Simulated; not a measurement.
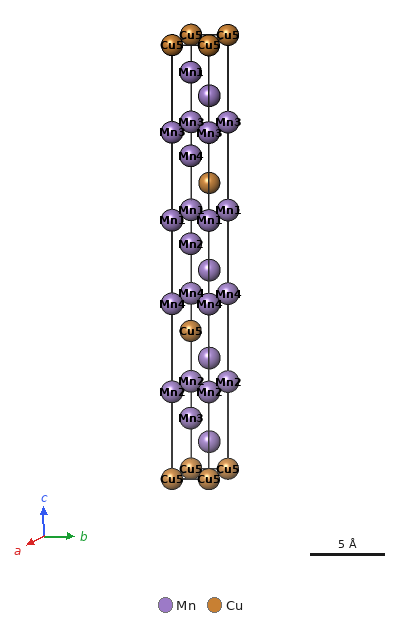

The input geometry (spheres-only view of the cell 3 times as large as that of the calculation, set on its symmetry axes, seen at an oblique angle; atoms are numbered from 1 in the order of the input). An atom can appear more than once, as a periodic image.

## Single-point calculation, with input and output: Mn4Cu (part 1 of 2)

Mn4Cu (5 atoms in the cell), computed with DFT r2SCAN, scalar-relativistic, plane waves, PAW, spin-polarised.

The structure derives from a Materials Project entry. Figures and captions count atoms from 1; the log counts them from 0 in places.

What the program printed:
```
basis.fft_grid_basis auto: the FFT boxes are laid along the combinations [[1, 0, -1], [0, 1, -1], [0, 0, 1]] of the cell's own vectors, 2.492, 2.492 and 10.453 Å long. The dense box has 20×20×80 points. Along the cell's own vectors, as sized, it would have 80×80×80, 16.00 times as many. Of the 12 symmetry operations that the crystal satisfies within crystal.symmetry.tolerance (time reversal apart; of a slab, those that keep its plane) the dense box along the cell's own vectors carries 12, and the one as laid loses 8 of those. basis.fft_grid_basis: typed keeps the cell's own vectors: state it where this run's energies or levels are differenced outside the engine with another run's, or held beside a run that keeps those vectors.
Engine: dft, x86_64-unknown-linux-gnu
Pseudopotentials: kind: paw
Pseudopotential: Mn, paw, valence charge 15, recommended cutoff 500 eV (meta_gga), Mn.paw
Pseudopotential: Cu, paw, valence charge 19, recommended cutoff 500 eV (meta_gga), Cu.paw
Functional definition: r2SCAN
  parameter k0 = 0.174
  parameter k1 = 0.065
  parameter a1 = 4.9479
  exchange = r2scan_x(k0 = k0, k1 = k1, a1 = a1)
  correlation = r2scan_c
Crystal: 5 atoms, lattice volume = 55.661 Å³
Basis set: ecut = 500 eV, 1411 PW (Γ), FFT grids on a1−a3, a2−a3, a3, exchange–correlation on 80×80×320 points (64 copies of the dense FFT grid, shifted against one another)
Bands: 57, of which v1, the nominal top of the filled ones, is band 40 counted from 1 (39 counted from 0)
Symmetry: 12 space group operations
Space group: R-3m (ITA 166), of the structure as read, at distance tolerance 3.8e-5 Å
Magnetic group: BNS 166.97 (UNI 1327), of the structure as read, at distance tolerance 3.8e-5 Å
k-points: 189 of 1728
Non-local potential: Mn, projectors of the file, l = 0: 3, l = 1: 2, l = 2: 3, l = 3: 1
Non-local potential: Cu, projectors of the file, l = 0: 3, l = 1: 2, l = 2: 3, l = 3: 1
PAW form: soft (Blöchl's): semilocal exchange-correlation on the pseudo side does not see the compensation charge
PAW frozen core: Mn, regenerated for the run's functional (the file was generated under x = pbe(κ = 0.804, μ = 0.2195149727645171), c = pbe(β = 0.06672455060314922))
PAW frozen core: Cu, regenerated for the run's functional (the file was generated under x = pbe(κ = 0.804, μ = 0.2195149727645171), c = pbe(β = 0.06672455060314922))
PAW one-centre angular grid: Mn, 590 points (default); XC on 160 Gauss nodes
PAW one-centre angular grid: Cu, 590 points (default); XC on 160 Gauss nodes
Initial density: superposition of atomic densities (chi_scale 0.1, normalization cell)
Starting moments: Σ|m| = 16 μB on 4 of 5 sites
Starting magnetic order: compensated ferrimagnet; no operation exchanges its spin sublattices
Initial wavefunctions: pseudopotential atomic-orbital guess
Functional: x = r2scan, c = r2scan; τ floored in thin density (d = 2e-4 eV/Å³)
SCF iter   1: F=-21404.991144 eV  HF=-22256.310628 eV  |F-HF|=8.51e2  |Δ(HF+E_count)|=         —  Δρ=4.67e-1 (↑4.42e-1 ↓4.67e-1)  dr2=8.80e2  dr2_τ=7.36e-1  dr2_m=5.05e0  M=0.089 μB ∫|m|=10.606 μB  β_m=0.30  ethr=3.10e-3  ⟨swp⟩=5.3  Hψ=75912  notcnv=0  defer=487
preconditioner: auto → none  [metal: Δε(μ)=0.001 eV  Ē_g=9.795 eV  σ=0.100 eV  W_gap=0.01  n_scr=8 (ndim 8)  ℏωp=31.1 eV  f_vac=0.000  D(μ)=6.07/eV (n_scr^D=80)  sad-step TF]
SCF iter   2: F=-22172.389519 eV  HF=-22267.171601 eV  |F-HF|=9.48e1  |Δ(HF+E_count)|=    1.09e1  Δρ=2.32e-1 (↑2.30e-1 ↓2.32e-1)  dr2=6.25e1  dr2_τ=1.02e0  dr2_m=3.50e0  M=-0.205 μB ∫|m|=11.981 μB  β_m=0.30  ethr=3.10e-3  ⟨swp⟩=4.0  Hψ=72531  notcnv=0  defer=3174  κ⁻¹=1.0e0(r=1)
SCF iter   3: F=-21967.069124 eV  HF=-22253.765571 eV  |F-HF|=2.87e2  |Δ(HF+E_count)|=    1.34e1  Δρ=2.60e-1 (↑2.60e-1 ↓1.12e-1)  dr2=2.91e2  dr2_τ=3.80e-1  dr2_m=5.24e0  M=1.107 μB ∫|m|=11.248 μB  β_m=0.30  ethr=3.10e-3  ⟨swp⟩=3.4  Hψ=55623  notcnv=0  defer=3276  κ⁻¹=1.5e-1(r=2)
SCF iter   4: F=-22217.907506 eV  HF=-22247.890883 eV  |F-HF|=3.00e1  |Δ(HF+E_count)|=    5.87e0  Δρ=1.52e-1 (↑9.58e-2 ↓1.52e-1)  dr2=3.00e1  dr2_τ=1.33e-1  dr2_m=1.68e0  M=-0.175 μB ∫|m|=12.639 μB  β_m=0.30  ethr=3.10e-3  ⟨swp⟩=2.9  Hψ=35513  notcnv=0  defer=3410  κ⁻¹=4.4e-3(r=3)
SCF iter   5: F=-22232.896458 eV  HF=-22245.656950 eV  |F-HF|=1.28e1  |Δ(HF+E_count)|=    2.23e0  Δρ=7.93e-2 (↑7.47e-2 ↓7.93e-2)  dr2=1.38e1  dr2_τ=3.67e-2  dr2_m=1.03e0  M=0.033 μB ∫|m|=12.864 μB  β_m=0.30  ethr=3.10e-3  ⟨swp⟩=2.8  Hψ=45945  notcnv=0  defer=3187  κ⁻¹=1.9e-4(r=4)
SCF iter   6: F=-22240.462888 eV  HF=-22245.150117 eV  |F-HF|=4.69e0  |Δ(HF+E_count)|=   5.07e-1  Δρ=6.05e-2 (↑5.66e-2 ↓6.05e-2)  dr2=5.60e0  dr2_τ=2.07e-2  dr2_m=9.77e-1  M=-0.068 μB ∫|m|=12.904 μB  β_m=0.30  ethr=3.10e-3  ⟨swp⟩=2.1  Hψ=36573  notcnv=0  defer=3230  κ⁻¹=1.4e-5(r=5)
SCF iter   7: F=-22242.819394 eV  HF=-22245.055594 eV  |F-HF|=2.24e0  |Δ(HF+E_count)|=   9.45e-2  Δρ=5.37e-2 (↑5.01e-2 ↓5.37e-2)  dr2=2.87e0  dr2_τ=1.88e-2  dr2_m=9.64e-1  M=-0.089 μB ∫|m|=12.920 μB  β_m=0.30  ethr=3.10e-3  ⟨swp⟩=1.8  Hψ=28045  notcnv=0  defer=3221  κ⁻¹=1.5e-6(r=6)
SCF iter   8: F=-22244.908873 eV  HF=-22245.092058 eV  |F-HF|=1.83e-1  |Δ(HF+E_count)|=   3.65e-2  Δρ=3.94e-2 (↑3.82e-2 ↓3.94e-2)  dr2=4.32e-1  dr2_τ=1.22e-2  dr2_m=7.13e-1  M=-0.054 μB ∫|m|=12.648 μB  β_m=0.30  ethr=3.10e-3  ⟨swp⟩=2.2  Hψ=23252  notcnv=0  defer=3221  κ⁻¹=3.9e-7(r=7)
SCF iter   9: F=-22245.242916 eV  HF=-22245.186676 eV  |F-HF|=5.62e-2  |Δ(HF+E_count)|=   9.46e-2  Δρ=3.23e-2 (↑3.23e-2 ↓3.22e-2)  dr2=1.07e-1  dr2_τ=8.67e-3  dr2_m=5.21e-1  M=-0.032 μB ∫|m|=12.423 μB  β_m=0.30  ethr=5.47e-4  ⟨swp⟩=1.9  Hψ=27824  notcnv=0  defer=3154
Mixer restart at iter 9: flushing history
spin-set hold released at iteration 9 (the charge has settled, or the pull on large starting moments outlasts its swing): the magnetisation degrees of freedom join the quasi-Newton model from the next iteration; the mixer history was flushed
SCF iter  10: F=-22240.292118 eV  HF=-22245.416195 eV  |F-HF|=5.12e0  |Δ(HF+E_count)|=   2.30e-1  Δρ=4.52e-2 (↑2.29e-2 ↓4.52e-2)  dr2=5.30e0  dr2_τ=1.02e-2  dr2_m=4.00e-1  M=-0.344 μB ∫|m|=12.256 μB  β_m=0.30  ethr=1.36e-4  ⟨swp⟩=2.7  Hψ=30590  notcnv=0  defer=3154  κ⁻¹=1.0e0(r=1)
SCF iter  11: F=-22244.787046 eV  HF=-22245.292947 eV  |F-HF|=5.06e-1  |Δ(HF+E_count)|=   1.23e-1  Δρ=3.83e-2 (↑3.83e-2 ↓1.81e-2)  dr2=6.43e-1  dr2_τ=7.48e-3  dr2_m=4.04e-1  M=0.009 μB ∫|m|=12.155 μB  β_m=0.30  ethr=1.36e-4  ⟨swp⟩=2.3  Hψ=30067  notcnv=0  defer=3052  κ⁻¹=1.0e-2(r=2)
SCF iter  12: F=-22245.325341 eV  HF=-22245.314977 eV  |F-HF|=1.04e-2  |Δ(HF+E_count)|=   2.20e-2  Δρ=3.00e-2 (↑2.26e-2 ↓3.00e-2)  dr2=9.08e-2  dr2_τ=5.53e-3  dr2_m=3.41e-1  M=0.033 μB ∫|m|=12.077 μB  β_m=0.30  ethr=1.36e-4  ⟨swp⟩=2.0  Hψ=29475  notcnv=0  defer=3052  κ⁻¹=4.9e-4(r=3)
SCF iter  13: F=-22245.549634 eV  HF=-22245.541898 eV  |F-HF|=7.74e-3  |Δ(HF+E_count)|=   2.27e-1  Δρ=9.19e-3 (↑9.19e-3 ↓9.10e-3)  dr2=1.04e-2  dr2_τ=7.06e-4  dr2_m=3.83e-2  M=0.079 μB ∫|m|=10.767 μB  β_m=0.30  ethr=1.15e-4  ⟨swp⟩=2.3  Hψ=40713  notcnv=0  defer=3068  κ⁻¹=4.7e-5(r=4)
SCF iter  14: F=-22245.559904 eV  HF=-22245.560760 eV  |F-HF|=8.56e-4  |Δ(HF+E_count)|=   1.89e-2  Δρ=4.36e-3 (↑4.01e-3 ↓4.36e-3)  dr2=1.21e-2  dr2_τ=2.30e-4  dr2_m=5.92e-3  M=0.049 μB ∫|m|=10.317 μB  β_m=0.64  ethr=1.32e-5  ⟨swp⟩=2.3  Hψ=38526  notcnv=0  defer=3083  κ⁻¹=3.1e-5(r=5)
SCF iter  15: F=-22245.565632 eV  HF=-22245.567430 eV  |F-HF|=1.80e-3  |Δ(HF+E_count)|=   6.67e-3  Δρ=3.14e-3 (↑3.14e-3 ↓2.66e-3)  dr2=5.30e-3  dr2_τ=5.60e-5  dr2_m=3.60e-3  M=0.071 μB ∫|m|=10.361 μB  β_m=1.20  ethr=1.32e-5  ⟨swp⟩=2.0  Hψ=33541  notcnv=0  defer=3060  κ⁻¹=2.9e-5(r=6)
SCF iter  16: F=-22245.570828 eV  HF=-22245.570954 eV  |F-HF|=1.27e-4  |Δ(HF+E_count)|=   3.52e-3  Δρ=1.08e-3 (↑1.08e-3 ↓9.51e-4)  dr2=1.65e-3  dr2_τ=6.14e-6  dr2_m=1.22e-4  M=0.056 μB ∫|m|=10.248 μB  β_m=1.20  ethr=6.70e-6  ⟨swp⟩=2.1  Hψ=35267  notcnv=0  defer=3028  κ⁻¹=1.5e-5(r=7)
SCF iter  17: F=-22245.571915 eV  HF=-22245.571257 eV  |F-HF|=6.58e-4  |Δ(HF+E_count)|=   3.03e-4  Δρ=5.51e-4 (↑5.51e-4 ↓3.84e-4)  dr2=1.55e-4  dr2_τ=1.76e-6  dr2_m=5.94e-5  M=0.049 μB ∫|m|=10.224 μB  β_m=1.20  ethr=2.09e-6  ⟨swp⟩=1.5  Hψ=21175  notcnv=0  defer=3024  κ⁻¹=6.6e-6(r=8)
SCF iter  18: F=-22245.572018 eV  HF=-22245.571710 eV  |F-HF|=3.08e-4  |Δ(HF+E_count)|=   4.53e-4  Δρ=4.36e-4 (↑4.36e-4 ↓2.65e-4)  dr2=7.78e-5  dr2_τ=8.38e-7  dr2_m=3.67e-5  M=0.044 μB ∫|m|=10.213 μB  β_m=1.20  ethr=1.96e-7  ⟨swp⟩=2.0  Hψ=32824  notcnv=0  defer=3018  κ⁻¹=9.2e-7(r=8)
SCF iter  19: F=-22245.572122 eV  HF=-22245.572064 eV  |F-HF|=5.79e-5  |Δ(HF+E_count)|=   3.54e-4  Δρ=1.12e-4 (↑1.12e-4 ↓1.10e-4)  dr2=2.37e-5  dr2_τ=1.68e-7  dr2_m=1.84e-6  M=0.036 μB ∫|m|=10.192 μB  β_m=1.20  ethr=9.85e-8  ⟨swp⟩=2.0  Hψ=34213  notcnv=0  defer=3018  κ⁻¹=9.4e-6(r=8)
SCF iter  20: F=-22245.572146 eV  HF=-22245.572117 eV  |F-HF|=2.91e-5  |Δ(HF+E_count)|=   5.36e-5  Δρ=8.57e-5 (↑8.57e-5 ↓6.27e-5)  dr2=6.42e-6  dr2_τ=2.28e-8  dr2_m=8.20e-7  M=0.035 μB ∫|m|=10.194 μB  β_m=1.20  ethr=3.00e-8  ⟨swp⟩=2.1  Hψ=32468  notcnv=0  defer=3018  κ⁻¹=9.0e-6(r=8)
SCF iter  21: F=-22245.572156 eV  HF=-22245.572145 eV  |F-HF|=1.19e-5  |Δ(HF+E_count)|=   2.73e-5  Δρ=3.73e-5 (↑3.57e-5 ↓3.73e-5)  dr2=8.42e-7  dr2_τ=5.63e-9  dr2_m=3.14e-7  M=0.033 μB ∫|m|=10.190 μB  β_m=1.20  ethr=8.13e-9  ⟨swp⟩=2.0  Hψ=33604  notcnv=0  defer=3018  κ⁻¹=4.0e-6(r=8)
SCF iter  22: F=-22245.572159 eV  HF=-22245.572152 eV  |F-HF|=6.55e-6  |Δ(HF+E_count)|=   7.79e-6  Δρ=2.98e-5 (↑2.33e-5 ↓2.98e-5)  dr2=2.81e-7  dr2_τ=4.08e-9  dr2_m=2.15e-7  M=0.032 μB ∫|m|=10.189 μB  β_m=1.20  ethr=1.07e-9  ⟨swp⟩=2.0  Hψ=33638  notcnv=0  defer=3018  κ⁻¹=7.5e-7(r=8)
SCF iter  23: F=-22245.572161 eV  HF=-22245.572159 eV  |F-HF|=2.19e-6  |Δ(HF+E_count)|=   6.18e-6  Δρ=1.61e-5 (↑1.29e-5 ↓1.61e-5)  dr2=9.37e-8  dr2_τ=1.28e-9  dr2_m=7.08e-8  M=0.030 μB ∫|m|=10.189 μB  β_m=1.20  ethr=1.27e-10  ⟨swp⟩=11.8  Hψ=120461  notcnv=0  κ⁻¹=1.8e-6(r=8)
SCF iter  24: F=-22245.572162 eV  HF=-22245.572161 eV  |F-HF|=4.91e-7  |Δ(HF+E_count)|=   2.53e-6  Δρ=8.07e-6 (↑8.07e-6 ↓6.42e-6)  dr2=7.98e-8  dr2_τ=2.98e-10  dr2_m=6.81e-9  M=0.029 μB ∫|m|=10.188 μB  β_m=1.20  ethr=1.19e-10  ⟨swp⟩=5.8  Hψ=86415  notcnv=0  κ⁻¹=9.8e-6(r=8)
SCF iter  25: F=-22245.572162 eV  HF=-22245.572162 eV  |F-HF|=1.62e-7  |Δ(HF+E_count)|=   4.82e-7  Δρ=3.79e-6 (↑3.79e-6 ↓2.57e-6)  dr2=3.91e-9  dr2_τ=7.19e-11  dr2_m=3.35e-9  M=0.028 μB ∫|m|=10.188 μB  β_m=1.20  ethr=1.01e-10  ⟨swp⟩=5.4  Hψ=79419  notcnv=0  κ⁻¹=1.4e-5(r=8)
SCF iter  26: F=-22245.572162 eV  HF=-22245.572162 eV  |F-HF|=7.59e-8  |Δ(HF+E_count)|=   1.23e-7  Δρ=2.69e-6 (↑2.69e-6 ↓1.58e-6)  dr2=3.43e-9  dr2_τ=3.00e-11  dr2_m=1.26e-9  M=0.028 μB ∫|m|=10.187 μB  ethr=4.94e-12  ⟨swp⟩=4.7  Hψ=70099  notcnv=0
SCF 1 converged in 26 iterations: F = -22245.572162 eV  dr2 = 3.43e-9
  greatest PAW one-centre occupation: 1.002 electrons in one spin orbital (limit 2), on the Mn atom at site 3 (counted from 0), in its partial waves of l = 1
```

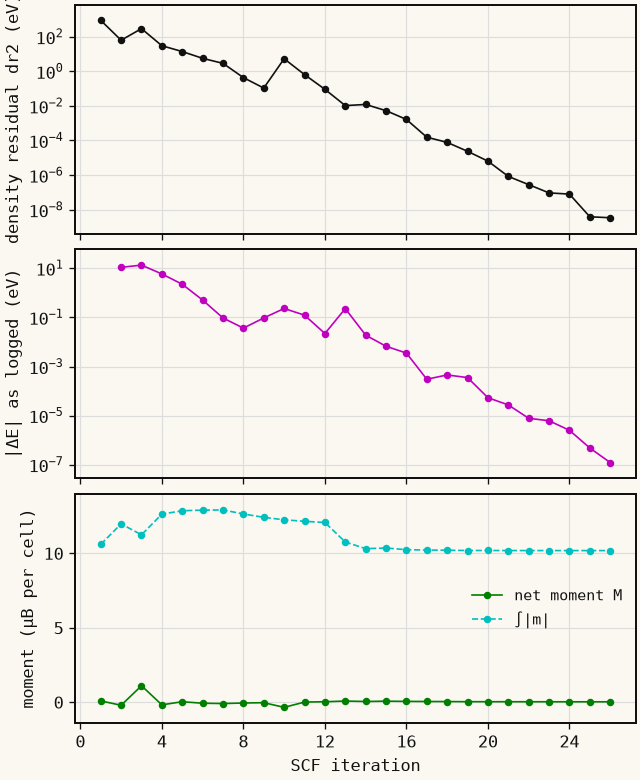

Convergence of the self-consistent field: density residual dr2, size of the energy change and magnetic moment against the SCF iteration. The residual falls unevenly and jumps up by a factor of two or more 2 times on the way down. The net moment goes from 0.1 to 0.0 μB per cell, with excursions between −0.3 and 1.1 on the way.
